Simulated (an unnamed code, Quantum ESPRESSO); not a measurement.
# Lattice dynamics of BP (F-43m) in two programs, part 2 of 2

Aim: the phonon dispersion of BP (F-43m), checked by a second program.

Quantum ESPRESSO 7.5; DFT LDA, scalar-relativistic, plane waves, GBRV ultrasoft pseudopotentials.

So far, highest optical zone-centre mode (no LO-TO term) (cm⁻¹): step 9 (modes with the sum rule) 821; step 11 (ASR crystal) 821.

**14. A second program**

The same cell goes through another code, with its own cutoff. The potentials differ. Its k mesh is centred on Γ.

This step: DFT LDA, scalar-relativistic, plane waves, PseudoDojo norm-conserving pseudopotentials (unnamed code).

Contents of input.yaml:

```yaml
crystal:
  lattice:
    - [-2.2467003215, 0.0, 2.2467003215]
    - [0.0, 2.2467003215, 2.2467003215]
    - [-2.2467003215, 2.2467003215, 0.0]
  atoms:
    - { symbol: B, position: [0.0, 0.0, 0.0] }
    - { symbol: P, position: [0.25, 0.25, 0.25] }
kpoints:
  mp_grid: { grid: [8, 8, 8] }
hamiltonian:
  xc: lda
  pseudopotentials: { kind: nc, accuracy: standard }
scf:
  occupations: { method: fixed }
output:
  eigenvalues: true
phonons:
  method: dfpt
  dielectric: true
  rigid_motions: translations
  qmesh: [4, 4, 4]
  temperatures: { t_max: 1000, t_step: 50 }
  qpath:
    path:
      - [[0.0, 0.0, 0.0], [0.0, 0.5, 0.5], [0.0, 0.625, 0.375]]
      - [[-0.375, 0.375, 0.0], [0.0, 0.0, 0.0], [0.0, 0.5, 0.0], [-0.25, 0.5, 0.25], [0.0, 0.5, 0.5]]
    npoints: 12
```

Command:

```sh
> dft run input.yaml --threads 2 --pin off --max-ram 4096MiB --backend cpu --events-out ev --progress --plain --runs-dir out
```

Wall time 3.5 min (2 threads of Arm Neoverse N1, shared host); peak memory 0.94 GiB.

This step gave:

- gap on the k-mesh: 1.200 eV
- sum-rule residual before enforcement: 5.57e-5 eV/Å²
- miss of the charge sum rule: 2.13e-4 e
- estimated error of the dielectric tensor: 0.03077
- estimated error of the Born charges: 0.005509 e
- lowest frequency on the path: 0 cm⁻¹
- mean frequency: 551 cm⁻¹
- Debye temperature (second moment): 1105 K
- logarithmic mean frequency: 496.5 cm⁻¹
- highest optical zone-centre mode (no LO-TO term): 818.0 cm⁻¹
- lowest optical zone-centre mode: 818.0 cm⁻¹
- mean high-frequency dielectric constant: 9.139
- largest Born charge in size (third of the trace): 0.6296 e
- mean static dielectric constant: 9.300

Transverse modes. Infrared lines, with heights relative to the strongest:

| position (cm⁻¹) | label | IR intensity ((D/Å)²/amu), degenerate modes summed, relative |
| --- | --- | --- |
| 818 | T2 | 100 |

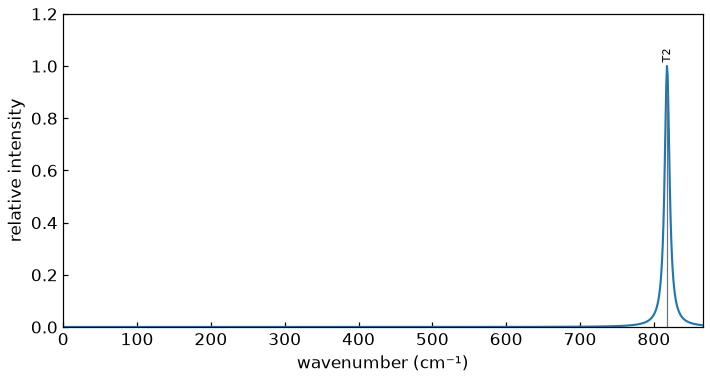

The infrared spectrum, broadened with Lorentzians of width 8 cm⁻¹; bars mark the lines.

The log warns that the force constants on this k mesh are to be taken as unconverged.

**15. The two compared: QE GBRV and the unnamed code, PseudoDojo**

Numbers from this step:

| Quantity | Value |
| --- | --- |
| root-mean-square difference | 2.21 cm⁻¹ |
| largest difference | 3.36 cm⁻¹ |
| root-mean-square difference on the path | 2.2 cm⁻¹ |
| largest difference on the path | 3.4 cm⁻¹ |

The 12 of 45 modes that differ most. Frequencies side by side:

| q (reciprocal lattice) | mode | QE GBRV (cm⁻¹) | unnamed code, PseudoDojo (cm⁻¹) |
| --- | --- | --- | --- |
| 0 0 0.25 | 4 | 794.3 | 791.5 |
| 0 0 0.25 | 5 | 794.3 | 791.5 |
| 0 0 -0.5 | 5 | 782 | 778.9 |
| 0 0 -0.5 | 6 | 782 | 778.9 |
| 0 0.25 0.25 | 4 | 765.1 | 762.3 |
| 0 0.25 -0.5 | 4 | 717.6 | 714.8 |
| 0 0.25 -0.5 | 5 | 746 | 742.9 |
| 0 0.25 -0.25 | 5 | 757.8 | 754.7 |
| 0 -0.5 -0.5 | 4 | 728.6 | 725.3 |
| 0 -0.5 -0.5 | 5 | 728.6 | 725.3 |
| 0.25 -0.5 -0.25 | 4 | 683.5 | 680.5 |
| 0.25 -0.5 -0.25 | 5 | 728.5 | 725.2 |

The two runs side by side. Further quantities:

| quantity | QE GBRV | unnamed code, PseudoDojo |
| --- | --- | --- |
| mean ε∞ | 9.52 | 9.139 |
| largest Born charge in size (e; the first before, the second after the charge sum rule) | 0.659 | 0.63 |

At the solved wavevectors the largest difference (acoustic modes at Γ apart) is 0.4 % of the highest mode; the largest Born charge differs by 4.6 %.

**16. What came out**

* space group after relaxation: F-43m
* volume per atom: 11.3 Å³
* gap on the k-mesh: 1.18 eV
* highest optical zone-centre mode (no LO-TO term): 820.7 cm⁻¹
* highest mode moved by the LO-TO term (probably not converged in the k mesh): 827.4 cm⁻¹
* mean high-frequency dielectric constant (probably not converged in the k mesh): 9.52
* largest Born charge in size (third of the trace) (probably not converged in the k mesh): 0.659 e
* mean static dielectric constant (probably not converged in the k mesh): 9.68
* q mesh: 4×4×4
* lowest mode on the q mesh (acoustic ones at the zone centre apart): 177.9 cm⁻¹
* zero-point energy per atom: 102.7 meV
* heat capacity at 300 K: 14.5 J/(mol atoms K)
* vibrational entropy at 300 K: 9.89 J/(mol atoms K)
* imaginary modes on the q mesh: none
* largest difference from the unnamed code, PseudoDojo: 3.36 cm⁻¹

What this shows: BP (F-43m) is dynamically stable on the 4×4×4 mesh; its spectrum reaches 828 cm⁻¹. At the LDA level the optical modes of BP (F-43m) at the zone centre (no LO-TO term) lie at 821 cm⁻¹. Along the directions run, the highest mode that the macroscopic field moves lies at 827 cm⁻¹. Lattice motion raises the mean dielectric constant from 9.520 to 9.676. The Born charges miss their sum rule by 0.072 e, a sign that the k mesh or the cutoff is short for the field response. ε∞, the Born charges and what follows from them are probably not converged in the k mesh. The Lyddane-Sachs-Teller relation holds: (ωLO/ωTO)² is 1.02 and ε₀/ε∞ is 1.02. QE GBRV and the unnamed code, PseudoDojo differ by 2.2 cm⁻¹ in the root mean square and by 3.4 cm⁻¹ at most, 0.4 % of the highest mode compared (acoustic modes at Γ left out; ph.x's values are those before the sum rule); the two use different potentials, and the cell was not relaxed for the second set. The mean ε∞ is 9.52 against 9.139, and the potentials differ. These are harmonic frequencies at zero temperature: anharmonic shifts and linewidths and thermal expansion are left out. The LDA runs differ in the fit of the correlation energy, Perdew-Zunger in some and Perdew-Wang in others. The unnamed code's log warns that force constants on this k mesh are to be taken as unconverged, an error that the frequencies of both programs share.

Comparison with the measured values:

```
                                      quantity  measured  LDA GBRV ultrasoft, Quantum ESPRESSO
                        lattice constant a (Å)    4.5383                        4.493 (-1.0 %)
Raman mode, TO at Gamma (T2), ambient … (cm⁻¹)       794                          821 (+3.4 %)
```

Measured values from arxiv:1906.04101 (2019) and arxiv:1505.05714 (2015).

**Verdict.** The lattice constant a is off by -1.0 %: fair agreement. The Raman mode is off by +3.4 %: fair agreement. The grades are ours: good and fair within 0.7 and 1.5 % for the lattice constant a and 3 and 7 % for the Raman mode. Zero-point motion and thermal expansion (measured at up to 300 K) are not in the computed lattice constants and Raman mode. Limits of convergence are named above.

[Host names and launcher messages were left out of these logs when they were recorded.]

[Logs are printed without paths, hosts, clocks, repeated set-up lines and the standing remarks that a program may print on its own settings, such as how far it seeks lower states.]

[Hosts, paths, dates, database ids (printed as entryN), source tags and the programs' standing remarks are cut or masked in the printed files.]
